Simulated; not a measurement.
# C: substituted relatives

What happens to the structure of C under C → Si? Each swap replaces an element on all its sites; cell and atoms are relaxed again.

Computed with an electronic-structure code (DFT LDA, scalar-relativistic, plane waves, PAW, unless a step's input says otherwise).

2 further runs of the same task are left out: 2 set aside as unsound or not needed.

## 1. Starting point

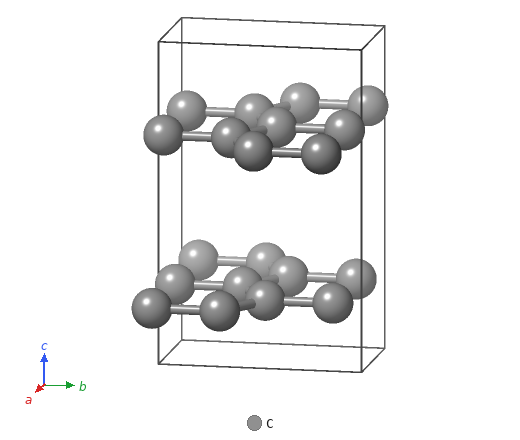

The starting structure, seen slightly off an axis (carbon grey). 2×1×1 cells are drawn. The cell drawn here is the conventional one.

Structure file:

```
CELL_PARAMETERS angstrom
1.22277 -2.11674 0.00000
1.22277 2.11674 0.00000
0.00000 0.00000 6.73532
ATOMIC_POSITIONS crystal
C 0.08330 0.91670 0.75001
C 0.58330 0.41670 0.24999
C 0.91670 0.08330 0.24999
C 0.41670 0.58330 0.75001
```

It goes back to an entry of the Materials Project, which need not be the stable form.

It is the result of an earlier relaxation at this level (volume 8.72 Å³/atom; gap on the mesh: none (metal)).

## 2. C → Si: the starting cell

Si starts from the relaxed positions of C, with all lengths scaled by 1.269, a guess from tabulated radii.

## 3. Probe: one point at the start (Si)

The input, input.yaml:

```yaml
crystal:
  lattice:
    - [1.551388354, -2.6855968665, 0.0]
    - [1.551388354, 2.6855968665, 0.0]
    - [0.0, 0.0, 8.5453995094]
  atoms:
    - { symbol: Si, position: [0.0833017599, 0.9166982401, 0.7500093139] }
    - { symbol: Si, position: [0.5833017599, 0.4166982401, 0.2499906861] }
    - { symbol: Si, position: [0.9166982401, 0.0833017599, 0.2499906861] }
    - { symbol: Si, position: [0.4166982401, 0.5833017599, 0.7500093139] }
basis:
  ecutwfc: 420
kpoints:
  mp_grid: { grid: [6, 6, 2] }
hamiltonian:
  xc: lda
scf:
  occupations: { method: gaussian, width: 0.1 }
output:
  forces: true
  stress: true
  eigenvalues: true
```

Command:

```bash
dft run input.yaml --threads 1 --pin off --max-ram 2560MiB --backend cpu --events-out ev --progress --plain --runs-dir out
```

The program printed (excerpt; [...] marks lines left out):

```text
[...]
SCF converged after 6 iterations
Free energy (F): -2416.705049 eV
[...]
E sigma→0 (E₀):  -2416.701423 eV
Entropy (-TS):   -0.007252 eV (-1.813 meV/atom)
Fermi energy:    6.607985 eV
[...]
--- Forces (eV/Å), atoms counted from 1 ---
  atom   1  Si     0.00000000     0.00881282     0.00000000
  atom   2  Si     0.00000000     0.00881282     0.00000000
  atom   3  Si     0.00000000    -0.00881282    -0.00000000
  atom   4  Si     0.00000000    -0.00881282    -0.00000000
[...]
--- Stress (GPa, compression-positive) ---
      183.109565       0.000000      -0.000000
        0.000000     183.239157       0.000000
       -0.000000       0.000000      -2.091782
  P = ⅓ Tr σ = 121.4190 GPa (1214.190 kbar)
--- Band table (eV; the first three rows and the last of 26) ---
  k-point 0: bands = ["-7.8044", "-7.6360", "0.5947", "2.1603", "6.4325", "6.4589", "6.4751", "6.4808", "7.6711", "10.3443", "10.3768", "10.4011"]
[...]
```

Wall time 1.1 s (1 thread of Arm Neoverse V2, shared host); peak memory 0.29 GiB.

Read-out: pressure 121.4 GPa, largest force 0.01 eV/Å, gap on this mesh none (metal). Stress or forces are large, so a loose relaxation on a coarse mesh comes first.

[end of part 1 of 3]
